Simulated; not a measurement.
# Direct or indirect: HfSeS sheet (P3m1)

```
CELL_PARAMETERS angstrom
3.71123 0.00000 0.00000
-5.56684 3.21402 0.00000
0.00000 0.00000 29.79458
ATOMIC_POSITIONS crystal
Hf 0.00000 0.00000 0.31484
Se 0.00000 0.66667 0.36947
S 0.00000 0.33333 0.26817
```

Method: PBE, independent particles, without spin-orbit coupling, line width 0.1 eV (Gaussian). The band structure gives a fundamental gap of 0.84 eV. The spectrum of vertical transitions near the edge:

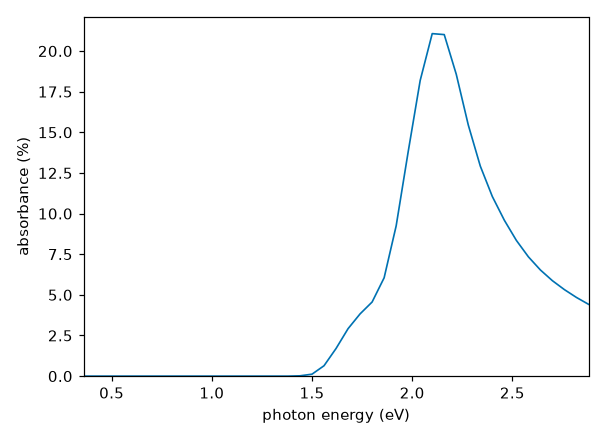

Q: Is the gap direct or indirect, and about where do vertical transitions set in?

A: Indirect, by the band path, whose least direct gap is 1.63 eV. The curves fit this: they stay near zero above 0.84 eV and rise only from about 1.6 eV, though a forbidden direct transition would look alike. Lines are broadened by 0.1 eV, which spreads the edge, and phonons, which would give weak absorption from the fundamental gap up, are left out.

Cells made by substitution are models, which may or may not match a known phase.

Wall times of the underlying runs (PBE, HfSeS, 3 atoms, k-mesh 14×14×1, cutoff 420 eV), all on 4 threads of AMD EPYC 7R13 (Zen 3), shared host:

| run | dense mesh | wall time |
| --- | --- | --- |
| cell relaxation | – | 21 s |
| SCF and bands | – | 11 s |
| SCF and optical response | 27×27×1 | 2.8 min |

[Logs are printed without paths, hosts, clocks, repeated set-up lines and the standing remarks that a program may print on its own settings, such as how far it seeks lower states.]
